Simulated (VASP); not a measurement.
# Band structure of Cu₂O by r²SCAN and TB-mBJ

Cuprite (Cu₂O), cubic, space group Pn3̄m (No. 224), with a = 4.260 Å. The same cell and path were run with r²SCAN and TB-mBJ in VASP. Each set has its zero at its own valence-band top.

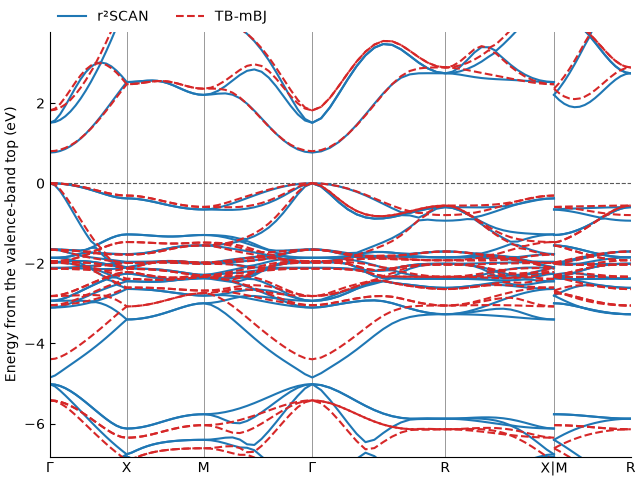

| functional | gap on the path (eV) | smallest vertical gap (eV) | valence top | conduction bottom |
| --- | --- | --- | --- | --- |
| r²SCAN | 0.77 | 0.77 | Γ | Γ |
| TB-mBJ | 0.80 | 0.80 | Γ | Γ |

TB-mBJ gives the widest gap on this path, 0.80 eV, and r²SCAN the narrowest, 0.77 eV: 0.03 eV apart. Both band edges stay at the same points.

Unless a measurement is named, the values are calculated.

What the underlying runs cost (VASP, SCF and bands, Cu2O, 6 atoms, k-mesh 5×5×5, cutoff 520 eV), all on 4 MPI ranks of AMD EPYC 9R45 (Zen 5), shared host:

| level | wall time |
| --- | --- |
| r2SCAN | 1.9 min |
| TB-mBJ | 67 s |
